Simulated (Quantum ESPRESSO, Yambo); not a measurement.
# Gap slopes of Ga2O3 (R-3c) from G0W0 (hydrostatic strain), part 2 of 2

Does PBE give the same change of gap under hydrostatic strain as G0W0? The case is Ga2O3 (R-3c).

Quantum ESPRESSO 7.5 and Yambo 5.3.0; PBE and many-body steps on it, plane waves. Known limits of the many-body steps: not at the basis limit; no spin-orbit coupling.

So far. Step 6 (G0W0, strain -1 %): The gap on the mesh goes from 3.21 eV to 4.76 eV, a correction of +1.55 eV.

## 7. G0W0, strain +1 %

Level of this step: G0W0 on PBE, plane waves, norm-conserving pseudopotentials (Yambo).

The cell differs from the one that the last finished run ended in (a 5.278 → 5.385 Å, b 5.278 → 5.385 Å, c 5.278 → 5.385 Å).

Contents of gw3.in:

```
HF_and_locXC
gw0
dyson
ppa
em1d
rim_cut
RandQpts= 1000000
RandGvec= 1 RL
EXXRLvcs= 104 Ry
VXCRLvcs= 416 Ry
Chimod= "HARTREE"
% BndsRnXp
 1 | 126 |
%
NGsBlkXp= 199 RL
% LongDrXp
 1 | 1 | 1 |
%
% GbndRnge
 1 | 126 |
%
DysSolver= "n"
ExtendOut
PPAPntXp= 27.21138 eV
% QPkrange
 2 | 2 | 59 | 62 |
 1 | 1 | 59 | 62 |
%
```

Run with:

```sh
> OMP_NUM_THREADS=2 mpirun -n 2 yambo -F gw3.in -J gw3 -C gw3 > gw3.log
```

The log of the run:

```text
 Yambo, version 5.3.0

 [02] CORE Variables Setup
 =========================

  [... cell, symmetries and grids as in the set-up ...]

  [02.05] Energies & Occupations
  ==============================

  [X] === General ===
  [X] Electronic Temperature                        :  0.000000  0.000000 [eV K]
  [X] Bosonic    Temperature                        :  0.000000  0.000000 [eV K]
  [X] Finite Temperature mode                       : no
  [X] El. density                                   :  0.12011E+25 [cm-3]
[...]
Sx RL components                                 :  12159

   QP @ state[ 1 ] K range                          :  1  2
   QP @ state[ 1 ] b range                          :   59   62
   GF energies kind                                 : Perdew, Burke & Ernzerhof(X)+Perdew, Burke & Ernzerhof(C)
   GF WF`s kind                                     : Perdew, Burke & Ernzerhof(X)+Perdew, Burke & Ernzerhof(C)
   Xs energies kind                                 : Perdew, Burke & Ernzerhof(X)+Perdew, Burke & Ernzerhof(C)
   Xs WF`s kind                                     : Perdew, Burke & Ernzerhof(X)+Perdew, Burke & Ernzerhof(C)

 [11] Game Over & Game summary
```

Numbers from this step:

* G0W0 gap on the points computed: 3.934 eV
* starting gap on the mesh: 2.553 eV
* k of the valence top: 0, 0, 0.25
* k of the conduction bottom: 0, 0, 0
* least direct G0W0 gap on the computed points: 4.112 eV

The gap on the mesh goes from 2.55 eV to 3.93 eV, a correction of +1.38 eV.

Again on this cell's own states.

## 8. G0W0, strain -2 %

The cell differs from the one that the last finished run ended in (a 5.385 → 5.225 Å, b 5.385 → 5.225 Å, c 5.385 → 5.225 Å).

gw4.in is the same as gw3.in of step 7.

Run with:

```sh
> OMP_NUM_THREADS=2 mpirun -n 2 yambo -F gw4.in -J gw4 -C gw4 > gw4.log
```

The log of the run:

```text
 Yambo, version 5.3.0

 [02] CORE Variables Setup
 =========================

  [... cell, symmetries and grids as in the set-up ...]

  [02.05] Energies & Occupations
  ==============================

  [X] === General ===
  [X] Electronic Temperature                        :  0.000000  0.000000 [eV K]
  [X] Bosonic    Temperature                        :  0.000000  0.000000 [eV K]
  [X] Finite Temperature mode                       : no
  [X] El. density                                   :  0.13148E+25 [cm-3]
[...]
Sx RL components                                 :  10971

   QP @ state[ 1 ] K range                          :  1  2
   QP @ state[ 1 ] b range                          :   59   62
   GF energies kind                                 : Perdew, Burke & Ernzerhof(X)+Perdew, Burke & Ernzerhof(C)
   GF WF`s kind                                     : Perdew, Burke & Ernzerhof(X)+Perdew, Burke & Ernzerhof(C)
   Xs energies kind                                 : Perdew, Burke & Ernzerhof(X)+Perdew, Burke & Ernzerhof(C)
   Xs WF`s kind                                     : Perdew, Burke & Ernzerhof(X)+Perdew, Burke & Ernzerhof(C)

 [11] Game Over & Game summary
```

Numbers from this step:

```
G0W0 gap on the points computed              : 5.191 eV
starting gap on the mesh                     : 3.554 eV
k of the valence top                         : 0, 0, 0.25
k of the conduction bottom                   : 0, 0, 0
least direct G0W0 gap on the computed points : 5.419 eV
```

The gap on the mesh goes from 3.55 eV to 5.19 eV, a correction of +1.64 eV.

Again on this cell's own states.

## 9. G0W0, strain +2 %

The cell differs from the one that the last finished run ended in (a 5.225 → 5.438 Å, b 5.225 → 5.438 Å, c 5.225 → 5.438 Å).

gw5.in is the same as gw4.in of step 8.

Run with:

```sh
> OMP_NUM_THREADS=2 mpirun -n 2 yambo -F gw5.in -J gw5 -C gw5 > gw5.log
```

The log of the run:

```text
 Yambo, version 5.3.0

 [02] CORE Variables Setup
 =========================

  [... cell, symmetries and grids as in the set-up ...]

  [02.05] Energies & Occupations
  ==============================

  [X] === General ===
  [X] Electronic Temperature                        :  0.000000  0.000000 [eV K]
  [X] Bosonic    Temperature                        :  0.000000  0.000000 [eV K]
  [X] Finite Temperature mode                       : no
  [X] El. density                                   :  0.11661E+25 [cm-3]
[...]
Sx RL components                                 :  12467

   QP @ state[ 1 ] K range                          :  1  2
   QP @ state[ 1 ] b range                          :   59   62
   GF energies kind                                 : Perdew, Burke & Ernzerhof(X)+Perdew, Burke & Ernzerhof(C)
   GF WF`s kind                                     : Perdew, Burke & Ernzerhof(X)+Perdew, Burke & Ernzerhof(C)
   Xs energies kind                                 : Perdew, Burke & Ernzerhof(X)+Perdew, Burke & Ernzerhof(C)
   Xs WF`s kind                                     : Perdew, Burke & Ernzerhof(X)+Perdew, Burke & Ernzerhof(C)

 [11] Game Over & Game summary
```

This step gave:

```
G0W0 gap on the points computed              : 3.536 eV
starting gap on the mesh                     : 2.247 eV
k of the valence top                         : 0, 0, 0.25
k of the conduction bottom                   : 0, 0, 0
least direct G0W0 gap on the computed points : 3.701 eV
```

The gap on the mesh goes from 2.25 eV to 3.54 eV, a correction of +1.29 eV.

Again on this cell's own states.

## 10. The series

One mesh (4×4×4), Godby-Needs plasmon pole, 126 bands in every cell; hydrostatic strain per length. Fractional positions are the same in all cells, though this structure has free coordinates, so these are clamped-ion slopes.

```csv
strain (%),PBE gap (eV),G0W0 gap (eV),least direct G0W0 gap (eV),G0W0 edges
-2,3.554,5.191,5.419,"(0.000, 0.000, 0.250) to Γ"
-1,3.207,4.760,4.970,"(0.000, 0.000, 0.250) to Γ"
+0,2.874,4.341,4.534,"(0.000, 0.000, 0.250) to Γ"
+1,2.553,3.934,4.112,"(0.000, 0.000, 0.250) to Γ"
+2,2.247,3.536,3.701,"(0.000, 0.000, 0.250) to Γ"
```

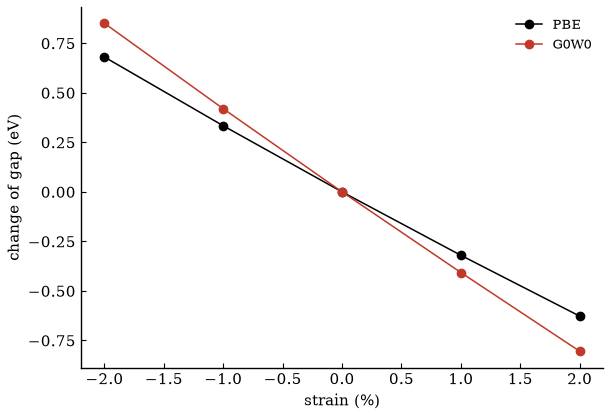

The change of gap against strain.

## 11. Outcome

```json
{
 "slope under compression": "−340 (PBE) and −425 (G0W0) meV per %",
 "slope under tension": "−314 (PBE) and −402 (G0W0) meV per %",
 "ions": "clamped: fractional positions held",
 "GW settings, unstrained cell": "4×4×4 mesh, 126 bands",
 "known limits": "not at the basis limit; no spin-orbit coupling"
}
```

**Reading.** On the side of compression the slopes of gap against strain are −340 (PBE) and −425 (G0W0) meV per %. On the side of tension the slopes of gap against strain are −314 (PBE) and −402 (G0W0) meV per %. One line through all points gives volume deformation potentials of -10.90 eV (PBE) and -13.79 eV (G0W0). Gaps are read on the mesh, so a valley between its points is missed. Bands and cutoff are finite, so the gap is not at the basis limit. The miss can reach some tenths of an eV and take either sign; the mesh is an error of its own. In the G0W0 run levels were corrected at 2 k points alone, so a gap called «on the mesh» is the least over those, and an edge elsewhere would be missed. The many-body steps are scalar-relativistic: spin-orbit coupling is not in them.

[Paths, hosts, dates, memory and timing lines, banners, echoed tables and standing remarks are left out of the program output.]

[Logs are printed without paths, hosts, clocks, repeated set-up lines and the standing remarks that a program may print on its own settings, such as how far it seeks lower states.]

[Runs of the session that timed out or met a known fault of the program may be left out.]

[Hosts, paths, dates, database ids (printed as entryN), source tags and the programs' standing remarks are cut or masked in the printed files.]
